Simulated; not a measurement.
**Cd: single-point calculation**

- system: Cd (P6₃/mmc, 2 atoms in the cell)
- method: DFT, PBE, plane waves, PAW, no spin polarisation

The structure derives from an entry of the Crystallography Open Database. Figures and captions count atoms from 1; the log counts them from 0 in places.

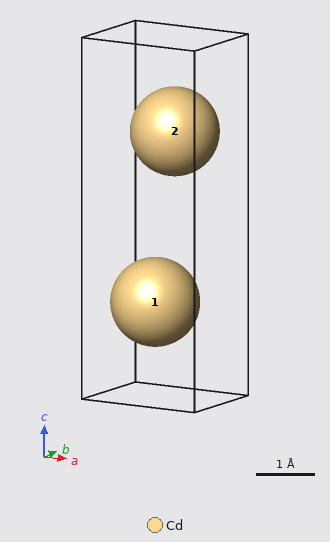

The structure (spheres-only view of the cell of the calculation, seen slightly off an axis; atoms are numbered from 1 in the order of the input).

Input:
```yaml
crystal:
  lattice:
    - [2.9572441389, 0.0, 0.0]
    - [-1.4786220695, 2.5610485495, 0.0]
    - [0.0, 0.0, 6.3187447431]
  atoms:
    - { symbol: Cd, position: [0.3333333333, 0.6666666667, 0.25] }
    - { symbol: Cd, position: [0.6666666667, 0.3333333333, 0.75] }
basis:
  ecutwfc: 420
kpoints:
  mp_grid: { grid: [6, 6, 4] }
  band_path:
    path:
      - [[0.0, 0.0, 0.0], [0.5, 0.0, 0.0], [0.33333333, 0.33333333, 0.0], [0.0, 0.0, 0.0], [0.0, 0.0, 0.5], [0.5, 0.0, 0.5], [0.33333333, 0.33333333, 0.5], [0.0, 0.0, 0.5]]
      - [[0.5, 0.0, 0.5], [0.5, 0.0, 0.0]]
      - [[0.33333333, 0.33333333, 0.5], [0.33333333, 0.33333333, 0.0]]
    npoints: 14
hamiltonian:
  xc: pbe
scf:
  occupations: { method: fermi_dirac, width: 0.15 }
  n_extra_bands: 6
output:
  forces: true
  stress: true
  eigenvalues: true
  populations: true
  dos: { projected: true, de: 0.02, nscf_kmesh: { grid: [9, 9, 6] } }
  bader: true
  write_density: true
  write_potential: true
  elf: true
  volumetric_format: npy
```

Hardware: 1 thread of Arm Neoverse N1, 98 GiB of memory available, shared host.

Run as:
```bash
dft run input.yaml --threads 1 --pin off --max-ram 2560MiB --backend cpu --events-out ev --progress --plain --runs-dir out
```

What the program printed:
```
scf.n_extra_bands = 6 over 20 filled bands (N_el = 40.0): the run solves 26 bands
Engine: dft, aarch64-unknown-linux-gnu
Pseudopotentials: kind: paw
Pseudopotential: Cd, paw, valence charge 20, recommended cutoff 420 eV (normal), Cd.paw
Functional definition: PBE
  parameter kappa = 0.804
  parameter beta = 0.06672455060314922
  exchange = pbe_x(kappa = kappa, mu = beta*pi^2/3)
  correlation = pbe_c(beta = beta)
Crystal: 2 atoms, lattice volume = 47.856 Å³
Basis set: ecut = 420 eV, 921 PW (Γ), exchange–correlation on 40×40×90 points (8 copies of the dense FFT grid, shifted against one another)
Bands: 26, of which v1, the nominal top of the filled ones, is band 20 counted from 1 (19 counted from 0)
Symmetry: 24 space group operations
Space group: P63/mmc (ITA 194), of the structure as read, at distance tolerance 3.6e-5 Å
k-points: 21 of 144
Non-local potential: Cd, projectors of the file, l = 0: 3, l = 1: 2, l = 2: 2, l = 3: 1
PAW form: soft (Blöchl's): semilocal exchange-correlation on the pseudo side does not see the compensation charge
PAW one-centre angular grid: Cd, 590 points (default); XC on 64 Gauss nodes
Initial density: superposition of atomic densities (neutral atoms: chi_scale 0, normalization atom), corrected by the library's trained network
Initial wavefunctions: pseudopotential atomic-orbital guess
Functional: x = pbe(κ = 0.804, μ = 0.2195149727645171), c = pbe(β = 0.06672455060314922)
SCF iter   1: F=—  HF=-16508.941075 eV  |F-HF|=—  |Δ(HF+E_count)|=         —  Δρ=1.95e-3  dr2=2.90e-3  ethr=1.77e-3  ⟨swp⟩=5.3  Hψ=2180  notcnv=0  defer=4
preconditioner: auto → Resta (q_TF=auto, 2.648 Å⁻¹)  ε∞=4.3  [insulator: Δε(μ)=0.380 eV  Ē_g=14.505 eV  σ=0.150 eV  W_gap=0.55  n_scr=22 (ndim 8)  ℏωp=26.3 eV  f_vac=0.000  D(μ)=0.55/eV (n_scr^D=2)  ε∞_Penn≈4.3]
SCF iter   2: F=—  HF=-16508.941023 eV  |F-HF|=—  |Δ(HF+E_count)|=   5.28e-5  Δρ=1.15e-3  dr2=1.14e-3  ethr=7.25e-6  ⟨swp⟩=1.6  Hψ=731  notcnv=0  defer=4
SCF iter   3: F=—  HF=-16508.940729 eV  |F-HF|=—  |Δ(HF+E_count)|=   2.94e-4  Δρ=2.66e-4  dr2=2.74e-5  ethr=2.86e-6  ⟨swp⟩=1.9  Hψ=577  notcnv=0  defer=4
SCF iter   4: F=—  HF=-16508.940732 eV  |F-HF|=—  |Δ(HF+E_count)|=   3.31e-6  Δρ=6.40e-5  dr2=1.40e-6  ethr=6.85e-8  ⟨swp⟩=2.8  Hψ=982  notcnv=0  defer=4
iter 5 did not close the SCF: its close was put off for the readings that it lacked (scf_convergence_deferred on its scf_iter line)
SCF iter   5: F=-16508.940733 eV  HF=-16508.940733 eV  |F-HF|=3.85e-8  |Δ(HF+E_count)|=   9.84e-7  Δρ=1.50e-5  dr2=7.19e-8  ethr=3.50e-9  ⟨swp⟩=2.0  Hψ=788  notcnv=0  defer=4
SCF iter   6: F=-16508.940733 eV  HF=-16508.940733 eV  |F-HF|=1.76e-9  |Δ(HF+E_count)|=   7.78e-9  Δρ=1.92e-6  dr2=1.03e-9  ethr=1.80e-10  ⟨swp⟩=5.7  Hψ=2913  notcnv=0
SCF 1 converged in 6 iterations: F = -16508.940733 eV  dr2 = 1.03e-9
  greatest PAW one-centre occupation: 1.000 electrons in one spin orbital (limit 2), on the Cd atom at site 1 (counted from 0), in its partial waves of l = 0
```

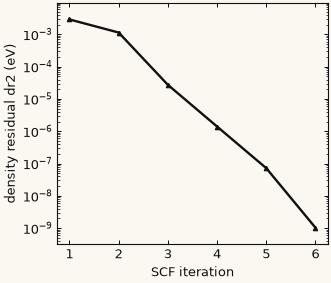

Convergence of the self-consistent field: density residual dr2 against the SCF iteration. The residual falls at every step.

```
NSCF: frozen V_eff on 129 k-points
NSCF: frozen V_eff on 48 k-points
SCF converged after 6 iterations
Free energy (F): -16508.940733 eV
Harris-Foulkes:  -16508.940733 eV  (|F-HF|=1.76e-9)
Internal energy: -16508.898730 eV  (E = F + TS)
E sigma→0 (E₀):  -16508.919732 eV
Entropy (-TS):   -0.042003 eV (-21.002 meV/atom)
Fermi energy:    12.840339 eV
--- Per-component energies (eV) ---
  E_band       = -858.322982
  E_kinetic    = 1008.968611
  E_local      = -6326.099680  (includes V_loc(G=0)·N_el)
  E_nonlocal   = 63.936881
  E_hartree    = 2957.577758
  E_xc         = -353.932227
  E_vxc        = -443.892189  (∫ρ·V_xc dr)
  E_paw        = -8163.961885  (= ΣΔE_a)
  E_vpaw       = -1076.393261  (= ΣTr[D̂ρ^β])
  E_aug_tail   = 0.000028  (compensation charges beyond the density's cutoff)
  E_ewald      = -5695.388215
  E_smearing   = -0.042003  (= −TS)
  E_closure    = 0.000000  (closes the sum)
  Σ components = -16508.940733   (vs F -16508.940733, Δ=0.00e0)
--- Forces (eV/Å), atoms counted from 1 ---
  atom   1  Cd     0.00000000     0.00000000     0.00000000
  atom   2  Cd     0.00000000    -0.00000000     0.00000000
  max |Σ_I F_I| component: 0.00e0 eV/Å
--- Stress (GPa, compression-positive) ---
        0.000573      -0.000000       0.000000
       -0.000000       0.000573       0.000000
        0.000000       0.000000       0.003682
  P = ⅓ Tr σ = 0.0016 GPa (0.016 kbar)
--- Band table (eV; the first three rows and the last of 21) ---
  k-point 0: bands = ["-90.1582", "-90.1579", "-51.2059", "-51.2003", "-51.1796", "-51.1796", "-51.1792", "-51.1792", "3.1231", "3.2219", "3.7071", "3.7071", "3.7267", "3.7267", "4.3381", "4.3381", "4.4363", "4.4363", "4.7327", "8.6168", "9.9789", "19.8707", "24.0478", "27.1682", "27.9512", "28.5264"]
  k-point 1: bands = ["-90.1581", "-90.1580", "-51.2051", "-51.2011", "-51.1796", "-51.1796", "-51.1793", "-51.1793", "3.1376", "3.2074", "3.7088", "3.7088", "3.7227", "3.7227", "4.3537", "4.3537", "4.4230", "4.4230", "5.0189", "7.2424", "11.8400", "17.7370", "26.4041", "27.2337", "27.7425", "28.7065"]
  k-point 2: bands = ["-90.1581", "-90.1581", "-51.2031", "-51.2031", "-51.1794", "-51.1794", "-51.1794", "-51.1794", "3.1725", "3.1725", "3.7147", "3.7147", "3.7147", "3.7147", "4.3895", "4.3895", "4.3895", "4.3895", "5.8689", "5.8689", "14.6475", "14.6475", "27.3922", "27.3922", "29.1908", "29.1908"]
  k-point 20: bands = ["-90.1529", "-90.1529", "-51.2199", "-51.2199", "-51.2198", "-51.2198", "-51.1962", "-51.1962", "3.7204", "3.7204", "3.7845", "3.7845", "3.9111", "3.9111", "3.9626", "3.9626", "4.3443", "4.3443", "14.4351", "14.4351", "14.6459", "14.6459", "14.9240", "14.9240", "21.2030", "21.2030"]
--- Löwdin populations: 2 sites ---
  site symbol       q [e]
     0     Cd     19.4727
     1     Cd     19.4727
  spilling = 0.026364 (of n_electrons = 40.000000)
--- Bader charges: 2 sites ---
  site symbol  charge [e]  shift [e]
     0     Cd      0.0000     0.0000
     1     Cd      0.0000     0.0000
  estimated error of the sums over rays = 3.3e-5 e
```

Summary:

- outcome: converged
- space group (tolerance 0.01 Å): P6₃/mmc (194)
- electrons treated: 40
- free energy: −16508.9407 eV
- Fermi energy: 12.840 eV
- gap on the k-point mesh: none (metallic)
- pressure: 0.00 GPa
- largest force (length of the vector): under 0.001 eV/Å
- wall time: 18 s
- peak memory: 0.32 GiB

Remarks:

These settings are looser than, or depart from, a standard set-up, so the numbers are not reference values for this system. Results for this metal are sensitive to the k-point mesh.
